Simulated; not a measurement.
**KMgH3 (Pm-3m): the dielectric response by several routes**

Wanted: ε∞ of KMgH3 (Pm-3m) from perturbation theory, a sum over states and the RPA step of G0W0, with cost.

Method: linear response on LDA, plane waves, PAW.

## (1) Starting point

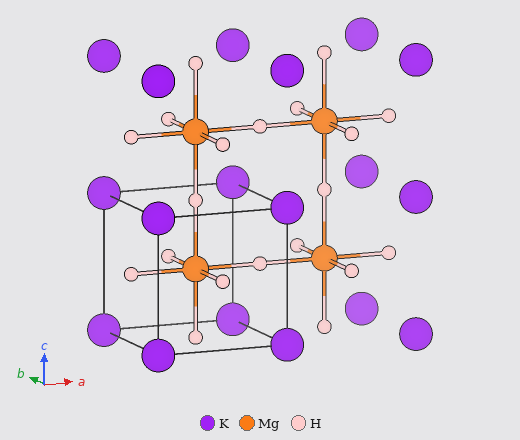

The starting structure, seen slightly off an axis (potassium purple, magnesium orange, hydrogen pink). 2×1×2 cells are drawn. Some periodic images of atoms are drawn too.

The cell and positions come from the Crystallography Open Database and are kept as given unless a step says otherwise. The default PAW set here is soft_2. Its files were made with PBE.

## (2) Response to a homogeneous field

ε∞ sets how strongly the crystal screens. Perturbation theory gives it with local fields and without a sum over empty bands.

This step: dielectric response by perturbation theory, LDA, plane waves, PAW.

input.yaml reads:

```yaml
crystal:
  lattice:
    - [4.025, 0.0, 0.0]
    - [0.0, 4.025, 0.0]
    - [0.0, 0.0, 4.025]
  atoms:
    - { symbol: K, position: [0.0, 0.0, 0.0] }
    - { symbol: Mg, position: [0.5, 0.5, 0.5] }
    - { symbol: H, position: [0.0, 0.5, 0.5] }
    - { symbol: H, position: [0.5, 0.0, 0.5] }
    - { symbol: H, position: [0.5, 0.5, 0.0] }
kpoints:
  mp_grid: { grid: [6, 6, 6] }
hamiltonian:
  xc: lda
scf:
  occupations: { method: fixed }
dielectric: {}
```

Started as:

```
$ dft run input.yaml --threads 3 --pin off --max-ram 92160MiB --backend cuda --events-out ev --progress --plain --runs-dir out --devices 1 --max-vram 13GiB
```

Numbers of over 12 decimals in the logs are rounded to 6 here.

What it wrote:

```text
GPUs: using 1 of 1 available (devices: 1).
Engine: dft, x86_64-unknown-linux-gnu
Pseudopotentials: kind: paw
Pseudopotential: K, paw, valence charge 9, recommended cutoff 420 eV (normal), K.paw
Pseudopotential: Mg, paw, valence charge 10, recommended cutoff 420 eV (normal), Mg.paw
Pseudopotential: H, paw, valence charge 1, recommended cutoff 420 eV (normal), H.paw
Functional definition: SPW92
  exchange = slater_x
  correlation = pw_c
device memory: the entry about to start is reckoned to put 1.0 GiB on a device that reports 64.3 GiB free (of which the cap on the GPU budget leaves the run 13.0 GiB)
GPU FFT provider: cuFFT
GPU libraries: cuBLAS 13.8.2, cuFFT 12.4.0, cuSOLVER 12.3.4
Crystal: 5 atoms, lattice volume = 65.208 Å³
Basis set: ecut = 420 eV, 1309 PW (Γ), exchange–correlation on 54×54×54 points (8 copies of the dense FFT grid, shifted against one another)
Bands: 16, of which v1, the nominal top of the filled ones, is band 11 counted from 1 (10 counted from 0)
Symmetry: 48 space group operations
k-points: 40 of 216 (irreducible under 8 space group operations, time reversal used)
Non-local potential: K, projectors of the file, l = 0: 3, l = 1: 2, l = 2: 2
Non-local potential: Mg, projectors of the file, l = 0: 3, l = 1: 2, l = 2: 1
Non-local potential: H, projectors of the file, l = 0: 2, l = 1: 1
PAW form: soft (Blöchl's): semilocal exchange-correlation on the pseudo side does not see the compensation charge
PAW frozen core: K, regenerated for the run's functional, and the local potential with it (the file was generated under x = pbe(κ = 0.804, μ = 0.219515), c = pbe(β = 0.066725))
PAW frozen core: Mg, regenerated for the run's functional, and the local potential with it (the file was generated under x = pbe(κ = 0.804, μ = 0.219515), c = pbe(β = 0.066725))
PAW one-centre angular grid: K, 110 points (default); XC on 64 Gauss nodes
PAW one-centre angular grid: Mg, 110 points (default); XC on 64 Gauss nodes
PAW one-centre angular grid: H, 110 points (default); XC on 64 Gauss nodes
Initial density: superposition of atomic densities (neutral atoms: chi_scale 0, normalization atom), corrected by the library's trained network
Initial wavefunctions: pseudopotential atomic-orbital guess
GPU buffer pool allocated for 19683 grid points (all kernels)
GPU transforms: local potential and band sums: pruned to the plane-wave sphere, on 27×27×27
Functional: x = slater, c = lda
SCF iter   1: F=—  HF=-3446.312768 eV  |F-HF|=—  |Δ(HF+E_count)|=         —  Δρ=1.16e-2  dr2=6.45e-2  ethr=1.77e-3  ⟨swp⟩=4.0  Hψ=3056  notcnv=0  defer=97
preconditioner: auto → Resta (q_TF=auto, 2.276 Å⁻¹)  ε∞=2.4  [insulator: Δε(μ)=1.909 eV  Ē_g=13.391 eV  n_scr=18 (ndim 8)  ℏωp=15.9 eV  f_vac=0.000  ε∞_Penn≈2.4]
SCF iter   2: F=—  HF=-3446.290127 eV  |F-HF|=—  |Δ(HF+E_count)|=   2.26e-2  Δρ=5.05e-3  dr2=1.30e-2  ethr=2.93e-4  ⟨swp⟩=1.3  Hψ=995  notcnv=0  defer=97
SCF iter   3: F=—  HF=-3446.285087 eV  |F-HF|=—  |Δ(HF+E_count)|=   5.04e-3  Δρ=4.02e-4  dr2=5.04e-5  ethr=5.93e-5  ⟨swp⟩=2.0  Hψ=832  notcnv=0  defer=114
SCF iter   4: F=—  HF=-3446.285083 eV  |F-HF|=—  |Δ(HF+E_count)|=   4.05e-6  Δρ=5.50e-5  dr2=1.31e-6  ethr=2.29e-7  ⟨swp⟩=2.6  Hψ=1093  notcnv=0  defer=73
SCF iter   5: F=—  HF=-3446.285156 eV  |F-HF|=—  |Δ(HF+E_count)|=   7.34e-5  Δρ=1.69e-5  dr2=1.15e-7  ethr=5.94e-9  ⟨swp⟩=2.0  Hψ=1058  notcnv=0  defer=40
SCF iter   6: F=—  HF=-3446.285156 eV  |F-HF|=—  |Δ(HF+E_count)|=   5.49e-8  Δρ=2.24e-6  dr2=4.25e-9  ethr=5.25e-10  ⟨swp⟩=2.0  Hψ=920  notcnv=0  defer=40
SCF iter   7: F=-3446.285156 eV  HF=-3446.285156 eV  |F-HF|=7.00e-11  |Δ(HF+E_count)|=   1.26e-9  Δρ=4.37e-7  dr2=7.36e-11  ethr=1.00e-12  ⟨swp⟩=6.0  Hψ=3206  notcnv=0
SCF 1 converged in 7 iterations: F = -3446.285156 eV  dr2 = 7.36e-11
  greatest PAW one-centre occupation: 1.000 electrons in one spin orbital (limit 2), on the Mg atom at site 1 (counted from 0), in its partial waves of l = 0
the response reads at least the filled bands of the reference SCF and the lowest empty band at each k-point, and that SCF's band table does not vouch for those bands. The notice of the band table in this run's record says why
device memory: the entry about to start is reckoned to put 0.1 GiB on a device that reports 61.9 GiB free (of which the cap on the GPU budget leaves the run 13.0 GiB)
device memory: the entry about to start is reckoned to put 0.7 GiB on a device that reports 61.5 GiB free (of which the cap on the GPU budget leaves the run 13.0 GiB)
DFPT response loops at Γ: preconditioner auto → none (the input reference at scf.mixing.eps_inf says where Resta's filter doesn't serve); β = 0.50; Broyden in place of MSR1
── the response to a field inside a basis, on 6×6×6 k-points: an SCF that follows is theirs, and a resumed run solves both again ──
device memory: the entry about to start is reckoned to put 0.2 GiB on a device that reports 59.7 GiB free (of which the cap on the GPU budget leaves the run 13.0 GiB)
GPU FFT provider: cuFFT
GPU libraries: cuBLAS 13.8.2, cuFFT 12.4.0, cuSOLVER 12.3.4
Bands: 12, of which v1, the nominal top of the filled ones, is band 11 counted from 1 (10 counted from 0)
k-points: 10 of 216
Initial density: handed on by an earlier stage of this run
Initial wavefunctions: pseudopotential atomic-orbital guess (no wavefunctions were taken with the density)
GPU buffer pool allocated for 19683 grid points (all kernels)
GPU transforms: band sums: pruned to the plane-wave sphere, on 27×27×27
Eigensolver: Dense (10 Hₖ)
SCF iter   1: F=—  HF=-3446.284391 eV  |F-HF|=—  |Δ(HF+E_count)|=         —  Δρ=2.07e-4  dr2=5.26e-6  ethr=1.00e-1
preconditioner: auto → Resta (q_TF=auto, 2.276 Å⁻¹)  ε∞=2.9  [insulator: Δε(μ)=2.819 eV  Ē_g=11.531 eV  n_scr=18 (ndim 8)  ℏωp=15.9 eV  f_vac=0.000  ε∞_Penn≈2.9]
SCF iter   2: F=—  HF=-3446.284393 eV  |F-HF|=—  |Δ(HF+E_count)|=   1.74e-6  Δρ=1.06e-4  dr2=1.33e-6  ethr=2.39e-8
SCF iter   3: F=-3446.284394 eV  HF=-3446.284394 eV  |F-HF|=1.78e-9  |Δ(HF+E_count)|=   7.64e-7  Δρ=5.16e-6  dr2=9.21e-9  ethr=6.04e-9
SCF 1 converged in 3 iterations: F = -3446.284394 eV  dr2 = 9.21e-9
  greatest PAW one-centre occupation: 1.000 electrons in one spin orbital (limit 2), on the Mg atom at site 1 (counted from 0), in its partial waves of l = 1
device memory: the entry about to start is reckoned to put 0.1 GiB on a device that reports 57.0 GiB free (of which the cap on the GPU budget leaves the run 13.0 GiB)
device memory: the entry about to start is reckoned to put 1.0 GiB on a device that reports 57.0 GiB free (of which the cap on the GPU budget leaves the run 12.9 GiB)
DFPT response loops at Γ: mixed as the last ones told, above
SCF converged after 7 iterations
Free energy (F): -3446.285156 eV
Harris-Foulkes:  -3446.285156 eV  (|F-HF|=7.00e-11)
Internal energy: -3446.285156 eV  (E = F + TS)
E sigma→0 (E₀):  -3446.285156 eV
Fermi energy:    2.974630 eV
--- Per-component energies (eV) ---
  E_band       = -474.808925
  E_kinetic    = 369.126752
  E_local      = -2262.696037  (includes V_loc(G=0)·N_el)
  E_nonlocal   = 115.227453
  E_hartree    = 799.843889
  E_xc         = -188.212416
  E_vxc        = -235.486755  (∫ρ·V_xc dr)
  E_paw        = -1015.103242  (= ΣΔE_a)
  E_vpaw       = -60.665314  (= ΣTr[D̂ρ^β])
  E_aug_tail   = -0.003154  (compensation charges beyond the density's cutoff)
  E_ewald      = -1264.876380
  E_core_change = 0.407979  (= ΣΔE_core)
  E_smearing   = -0.000000  (= −TS)
  E_closure    = -0.000000  (closes the sum)
  Σ components = -3446.285156   (vs F -3446.285156, Δ=0.00e0)
--- Band table (eV; the first three rows and the last of 40) ---
  k-point 0: bands = [... 7 lower, -9.4530, -2.6508, 2.4807, 2.4807, 8.4657, 8.4657, 8.4657, 10.8138, ... 1 higher]
  k-point 1: bands = [... 7 lower, -9.4476, -2.3831, 2.0352, 2.5896, 8.3631, 8.3631, 8.6227, 10.1055, ... 1 higher]
  k-point 2: bands = [... 7 lower, -9.4367, -1.6611, 0.9686, 2.8342, 8.1459, 8.1459, 8.9982, 9.3969, ... 1 higher]
  k-point 39: bands = [... 7 lower, -9.5973, 0.8146, 0.8146, 0.8146, 5.0316, 8.3310, 8.3310, 8.3310, ... 1 higher]
--- Dielectric response (ions clamped): 3 representative field directions + reference, inside a basis on a mesh of 216 k-points (Σ response iterations 12) ---
  ε∞ (high-frequency dielectric tensor):
        3.785962    -0.000000     0.000000
       -0.000000     3.785962     0.000000
        0.000000     0.000000     3.785962
  Born effective charges Z* (e; rows j = field, columns β = displacement):
    site 0:
         0.98158    0.00000    0.00000
        -0.00000    0.98158   -0.00000
         0.00000   -0.00000    0.98158
    site 1:
         1.90327   -0.00000    0.00000
         0.00000    1.90327    0.00000
         0.00000    0.00000    1.90327
    site 2:
        -1.26058   -0.00000    0.00000
        -0.00000   -0.81213   -0.00000
        -0.00000   -0.00000   -0.81213
    site 3:
        -0.81213    0.00000    0.00000
        -0.00000   -1.26058   -0.00000
         0.00000   -0.00000   -0.81213
    site 4:
        -0.81213   -0.00000    0.00000
        -0.00000   -0.81213   -0.00000
         0.00000   -0.00000   -1.26058
  Z* charge neutrality: 9.835e-4 e pre-enforcement
  solved inside a basis spanned on kpoints, on 6×6×6 k-points, its susceptibility summed on 10×10×10: ε∞ is read to err by 8.5e-3, Z* by 1.1e-2 e (field_mesh: kpoints solves on kpoints); Z* is corrected for what the basis lacks
```

The job ended after 16 s (1 × NVIDIA H100 80GB HBM3 (shared by 6 runs) with 3 threads of AMD EPYC 7R13 (Zen 3), shared host; peak memory 1.1 GiB).

Reading the cycles: dr2 is the Hartree energy of the density residual (eV), the measure of convergence; HF is the Harris–Foulkes estimate of the energy, which meets the free energy F at convergence.

This step gave:

* stated error of ε∞: 0.0085

One over ε∞ averages 0.26, near the quarter of exact exchange in PBE0.

High-frequency dielectric tensor:

```
3.79 0.00 0.00
0.00 3.79 0.00
0.00 0.00 3.79
```

Born effective charge (e), principal values of the symmetric part by kind of site:

| atom | atoms with these values | low | middle | high | mean |
| --- | --- | --- | --- | --- | --- |
| K1 | 1 | 0.98 | 0.98 | 0.98 | 0.98 |
| Mg2 | 1 | 1.90 | 1.90 | 1.90 | 1.90 |
| H3 | 3 | -1.26 | -0.81 | -0.81 | -0.96 |

In full for K1:

```
0.98 0.00 0.00
0.00 0.98 0.00
0.00 0.00 0.98
```

## (3) Independent-particle spectrum

The independent-particle spectrum shows where the oscillator strength lies, before excitons and local fields.

This step: independent-particle optics on LDA, plane waves, PAW.

Changes to input.yaml since step 2:

```diff
@@ -17,2 +17,4 @@
   occupations: { method: fixed }
-dielectric: {}
+  n_extra_bands: 44
+output:
+  optics: { e_range: [0, 25], de: 0.1, sigma: 0.2 }
```

What it wrote:

```text
[...]
GPUs: using 1 of 1 available (devices: 1).
[...]
GPU FFT provider: cuFFT
GPU libraries: cuBLAS 13.8.2, cuFFT 12.4.0, cuSOLVER 12.3.4
Crystal: 5 atoms, lattice volume = 65.208 Å³
Basis set: ecut = 420 eV, 1309 PW (Γ)
Bands: 55, of which v1, the nominal top of the filled ones, is band 11 counted from 1 (10 counted from 0)
[... 1 set-up line as in the run before ...]
[...]
k-points: 20 of 216
[...]
GPU buffer pool allocated for 19683 grid points (all kernels)
[...]
SCF iter   1: F=—  HF=-3446.312346 eV  |F-HF|=—  |Δ(HF+E_count)|=         —  Δρ=1.14e-2  dr2=6.08e-2  ethr=1.77e-3  ⟨swp⟩=4.0  Hψ=3931  notcnv=0  defer=805
[...]
SCF iter   8: F=-3446.285156 eV  HF=-3446.285156 eV  |F-HF|=9.09e-13  |Δ(HF+E_count)|=  1.72e-10  Δρ=5.34e-8  dr2=9.43e-13  ethr=1.00e-12  ⟨swp⟩=12.8  Hψ=8381  notcnv=0
SCF 1 converged in 8 iterations: F = -3446.285156 eV  dr2 = 9.43e-13
[...]
Optics k sum: 0 of 20 k-points
Optics k sum: 1 of 20 k-points
[...]
Optics k sum: 20 of 20 k-points
[...]
SCF converged after 8 iterations
Free energy (F): -3446.285156 eV
[...]
Internal energy: -3446.285156 eV  (E = F + TS)
E sigma→0 (E₀):  -3446.285156 eV
Fermi energy:    2.974630 eV
[...]
--- Band table (eV; the first three rows and the last of 20) ---
  k-point 0: bands = [... 7 lower, -9.4530, -2.6508, 2.4807, 2.4807, 8.4657, 8.4657, 8.4657, 10.8138, ... 40 higher]
  k-point 1: bands = [... 7 lower, -9.4476, -2.3831, 2.0352, 2.5896, 8.3631, 8.3631, 8.6227, 10.1055, ... 40 higher]
  k-point 2: bands = [... 7 lower, -9.4367, -1.6611, 0.9686, 2.8342, 8.1459, 8.1459, 8.9982, 9.3969, ... 40 higher]
  k-point 19: bands = [... 7 lower, -9.5973, 0.8146, 0.8146, 0.8146, 5.0316, 8.3310, 8.3310, 8.3310, ... 40 higher]
```

Run time: 9.8 s. Hardware: 1 × NVIDIA H100 80GB HBM3 (shared by 6 runs) with 3 threads; peak memory 1.1 GiB.

This step gave:

* ε∞ without local fields (xx, yy, zz): 3.956, 3.956, 3.956
* electrons in the f-sum (xx, yy, zz): 13.52, 13.52, 13.52
* bands in the explicit sum (the static value is completed to all bands): 55

The sum gives ε∞ = 3.96 without local fields.

Independent particles, no local fields, Gaussian width 0.2 eV. The ε₂, xx=yy=zz by photon energy; read off at these points:

| photon energy (eV) | ε₂, xx=yy=zz |
| --- | --- |
| 3.0 | 0 |
| 4.0 | 0.0201 |
| 5.0 | 9.60 |
| 5.3 | 12.6 |
| 6.0 | 7.56 |
| 7.0 | 3.55 |
| 8.0 | 2.61 |
| 9.0 | 1.22 |
| 10.0 | 0.873 |
| 11.0 | 0.851 |
| 12.0 | 0.764 |
| 13.0 | 0.311 |
| 14.0 | 0.205 |
| 15.0 | 0.202 |
| 16.0 | 0.418 |
| 17.0 | 0.597 |
| 18.0 | 1.18 |
| 19.0 | 0.996 |
| 20.0 | 0.486 |
| 21.0 | 1.12 |
| 22.0 | 1.22 |
| 22.7 | 1.98 |
| 23.0 | 1.55 |
| 24.0 | 0.362 |
| 25.0 | 0.260 |

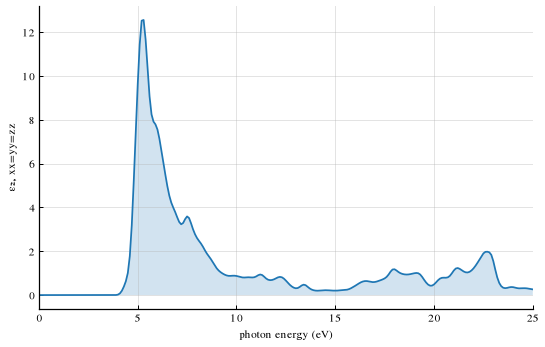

ε₂, xx=yy=zz, plotted against photon energy.

The loss function, xx=yy=zz has structure finer than the step of the table below, so its rows give means over 2 eV, whole bins alone (the curve runs from 0 to 25 eV). Peaks (eV: height): 12.7: 1.86, 19.5: 0.880, 23.7: 3.01.

Independent particles, no local fields, Gaussian width 0.2 eV. Loss function, xx=yy=zz against photon energy; means over each step:

| photon energy (eV) | loss function, xx=yy=zz |
| --- | --- |
| 2 | 0 |
| 4 | 0.00775 |
| 6 | 0.141 |
| 8 | 0.346 |
| 10 | 1.04 |
| 12 | 1.25 |
| 14 | 0.617 |
| 16 | 0.249 |
| 18 | 0.436 |
| 20 | 0.526 |
| 22 | 0.501 |
| 24 | 2.09 |

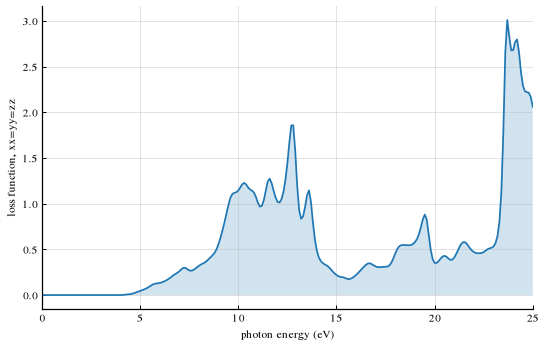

Loss function, xx=yy=zz, plotted against photon energy.

## (4) RPA screening from the G0W0 run

G0W0 replaces the xc potential by the self-energy, built once from these orbitals. Only a window of levels is corrected, while the sums run over the empty bands that the input names.

This step: G0W0 on LDA, plane waves, PAW.

input.yaml, the sections that differ from step 3:

```yaml
kpoints:
  mp_grid: { grid: [4, 4, 4] }
scf:
  occupations: { method: fixed }
gw:
  n_empty_bands: 418
  ecut_chi: 200.0
  qp_bands: [v2, c2]
  qp_kpoints: band_edges
  screening: { model: contour_deformation }
# crystal, hamiltonian: as in step 3
# output: removed
```

What it wrote:

```text
GPUs: using 1 of 1 available (devices: 1).
[...]
GPU FFT provider: cuFFT
GPU libraries: cuBLAS 13.8.2, cuFFT 12.4.0, cuSOLVER 12.3.4
Crystal: 5 atoms, lattice volume = 65.208 Å³
Basis set: ecut = 420 eV, 1309 PW (Γ)
Bands: 16, of which v1, the nominal top of the filled ones, is band 11 counted from 1 (10 counted from 0)
[... 1 set-up line as in the run before ...]
[...]
k-points: 10 of 64
[...]
1    13      8.2559    -4.8110    -4.1094    -9.9117  0.7962     9.2626     9.2471  root
[...]
9    10      0.8149   -14.5659     2.5334   -10.6111  0.7423    -0.6529    -0.6066  root
     9    11      0.8149   -14.5659     2.5334   -10.6111  0.7423    -0.6529    -0.6066  root
     9    12      5.0317    -5.8914    -3.5050   -10.2290  0.8070     5.8715     5.8642  root
     9    13      8.3310    -4.4530    -4.0479    -9.2929  0.7984     9.1332     9.1230  root
[key lines of the parts left out:]
SCF converged after 6 iterations
Free energy (F): -3446.284725 eV
Fermi energy:    2.974988 eV
```

The job ended after 14 s (1 × NVIDIA H100 80GB HBM3 (shared by 6 runs) with 3 threads; peak memory 1.4 GiB; 12 s of CPU time).

Numbers from this step:

```yaml
bands_summed: 429
rpa_eps_infinity_on_this_mesh_eigenvalues: 3.566, 3.566, 3.566
plane_waves_in_the_screening_matrix: 437
g0w0_gap_on_the_mesh: 4.381 eV
k_of_the_valence_top: 0, 0, -0.5
k_of_the_conduction_bottom: -0.5, -0.5, -0.5
starting_gap_on_the_mesh: 2.057 eV
least_direct_g0w0_gap_on_the_computed_points: 6.471 eV
```

The gap on the mesh goes from 2.06 eV to 4.38 eV, a correction of +2.32 eV. Between the two edge states, bare exchange in place of the xc potential would open the gap by 7.62 eV, and correlation takes back 5.30 eV.

Mean over the mesh in bins of 0.25 1/Å. Table of static inverse dielectric function, diagonal by length of q+G:

| length of q+G (Å⁻¹) | static inverse dielectric function, diagonal |
| --- | --- |
| 0.50 | 0.335 |
| 1.01 | 0.455 |
| 1.51 | 0.577 |
| 2.02 | 0.682 |
| 2.52 | 0.771 |
| 3.01 | 0.849 |
| 3.52 | 0.902 |
| 4.25 | 0.944 |
| 4.76 | 0.960 |
| 5.25 | 0.971 |
| 5.75 | 0.978 |
| 6.26 | 0.985 |
| 6.75 | 0.989 |
| 7.19 | 0.993 |

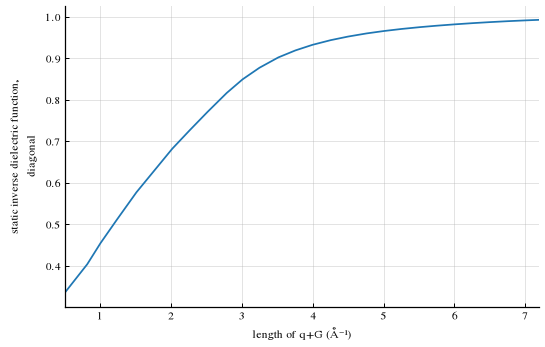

Static inverse dielectric function, diagonal, plotted against length of q+G.

## (5) The values together

Times are wall times on 1 × NVIDIA H100 80GB HBM3 (shared by 6 runs) with 3 threads of AMD EPYC 7R13 (Zen 3), shared host, good to a factor of about two.

| method | mesh | ε∞, low | middle | high | mean | time |
| --- | --- | --- | --- | --- | --- | --- |
| perturbation theory (local fields and xc kernel) | 6×6×6 (response on 216 points) | 3.79 | 3.79 | 3.79 | 3.79 | 16 s |
| sum over states (no local fields) | 6×6×6 | 3.96 | 3.96 | 3.96 | 3.96 | 9.8 s |
| RPA with local fields, on the GW mesh | 4×4×4 | 3.57 | 3.57 | 3.57 | 3.57 | 14 s |

## (6) Results

```yaml
perturbation_theory_local_fields_and_xc_kernel: 3.79, 3.79, 3.79
sum_over_states_no_local_fields: 3.96, 3.96, 3.96
rpa_with_local_fields_on_the_gw_mesh: 3.57, 3.57, 3.57
```

**Reading.** Mean Born effective charge: K1 0.98, Mg2 1.90, H3 -0.96 e. Distinct peaks of the ε₂, xx=yy=zz stand at 5.3 and 22.7 eV; the one at 5.3 eV is strongest. The most distinct maxima of the loss function, xx=yy=zz lie at 12.7, 19.5 and 23.7 eV, the highest at 23.7 eV. The sum without local fields gives 3.96 in the mean against 3.79 by perturbation theory; local fields lower ε∞ and the xc kernel gives part of it back, though the sum also carries the error of its own mesh. The RPA values on the 4×4×4 mesh average 0.94 times those of perturbation theory (means 3.57 and 3.79). Without the xc kernel RPA should lie a little lower, as the mean does. LDA usually puts the gap too low, which tends to raise ε∞. Ions are clamped, so the lattice part of the static constant is not in these numbers.

[Paths, hosts, dates, memory and timing lines, banners, echoed tables and standing remarks are left out of the program output.]

[Logs are printed without paths, hosts, clocks, repeated set-up lines and the standing remarks that a program may print on its own settings, such as how far it seeks lower states.]

[Runs of the session that timed out or met a known fault of the program may be left out.]

[Cells called generated may have been cut or substituted from an entry of the Crystallography Open Database or the Materials Project.]

[Hosts, paths, dates, database ids (printed as entryN), source tags and the programs' standing remarks are cut or masked in the printed files.]
